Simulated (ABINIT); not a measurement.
Related calculations, starting from CdS (Hawleyite).

```xyz
2
Lattice="0.0000 2.9165 2.9165 2.9165 0.0000 2.9165 2.9165 2.9165 0.0000" Properties=species:S:1:pos:R:3 pbc="T T T"
Cd    0.0000    0.0000    0.0000
S     1.4582    1.4583    1.4582
```

The cell and positions come from the Crystallography Open Database and are kept as given unless a step says otherwise.

G0W0 on PBE (4×4×4 mesh, Godby-Needs plasmon pole), bands and screening cutoff raised together. Program: ABINIT 10.8.3.

```tsv
run	1000 / bands	G0W0 gap (eV)
422 bands, screening to 466.9 eV	2.37	2.193
289 bands, screening to 359.2 eV	3.46	2.170
192 bands, screening to 269.4 eV	5.208	2.136
87 bands, screening to 149.7 eV	11.49	2.044
```

Fit the values against 1000 / bands by a straight line and predict the withheld run, 130 bands, screening to 203.5 eV (1000 / bands = 7.692). How good is the prediction?

Least squares: the means are x = 5.633 and y = 2.136 eV; Σ(x − x̄)(y − ȳ) = -0.7991 and Σ(x − x̄)² = 49.9, so the slope is -0.01601.

G0W0: 2.226 −0.01601 x eV, with an r.m.s. residual of 0.004 eV. It predicts 2.103 eV; the run gave 2.092 eV, a miss of −0.011 eV, 7 % of the range of the series. The prediction is good.

With all rows in place the slope between neighbours lies between -0.02109 and -0.01263, so the series is no line and its intercept is not to be trusted; the two rows nearest to it give 2.243 eV.

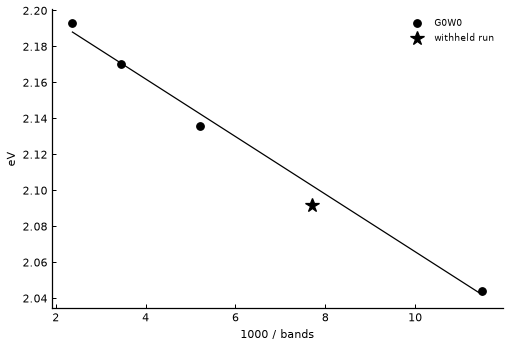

The fit and the withheld run.

Limits: not at the basis limit; no spin-orbit coupling; coarse k mesh.

Wall times in the study that this comes from, which may hold more runs than are used here (ABINIT, PBE, CdS, 2 atoms, cutoff 47 Ha), all on 4 MPI ranks of Arm Neoverse V1, shared host:

| run | k-mesh | bands | screening cutoff | frequencies | wall time |
| --- | --- | --- | --- | --- | --- |
| SCF | 6×6×6 | – | – | – | 22 s |
| states at fixed density | 4×4×4 | 667 | – | – | 16 min |
| screening | 4×4×4 | 87 | 5.5 Ha | plasmon pole | 43 s |
| G0W0 self-energy | 4×4×4 | 87 | 5.5 Ha | plasmon pole | 12 s |
| screening | 4×4×4 | 130 | 7.5 Ha | plasmon pole | 83 s |
| G0W0 self-energy | 4×4×4 | 130 | 7.5 Ha | plasmon pole | 36 s |
| screening | 4×4×4 | 192 | 9.9 Ha | plasmon pole | 3 min |
| G0W0 self-energy | 4×4×4 | 192 | 9.9 Ha | plasmon pole | 1.9 min |
| screening | 4×4×4 | 289 | 13.2 Ha | plasmon pole | 7.8 min |
| G0W0 self-energy | 4×4×4 | 289 | 13.2 Ha | plasmon pole | 5.5 min |
| screening | 4×4×4 | 422 | 17.2 Ha | plasmon pole | 21 min |
| G0W0 self-energy | 4×4×4 | 422 | 17.2 Ha | plasmon pole | 18 min |

Each time is that of one step. Some steps read the files of earlier runs, which need not all be listed here.

[Paths, hosts, dates, memory and timing lines, banners, echoed tables and standing remarks are left out of the program output.]

[Logs are printed without paths, hosts, clocks, repeated set-up lines and the standing remarks that a program may print on its own settings, such as how far it seeks lower states.]

[Runs of the session that timed out or met a known fault of the program may be left out.]

[Hosts, paths, dates, database ids (printed as entryN), source tags and the programs' standing remarks are cut or masked in the printed files.]

[G0W0 gaps are taken among the corrected bands and points alone; a level outside them can change the order at an edge.]

[Where the unnamed code stands beside ABINIT at settings called matched, ABINIT's density can come from a denser mesh and the files from another edition; pairs whose starting gaps differed by over 0.03 eV were left out, so agreement reads better than it is.]
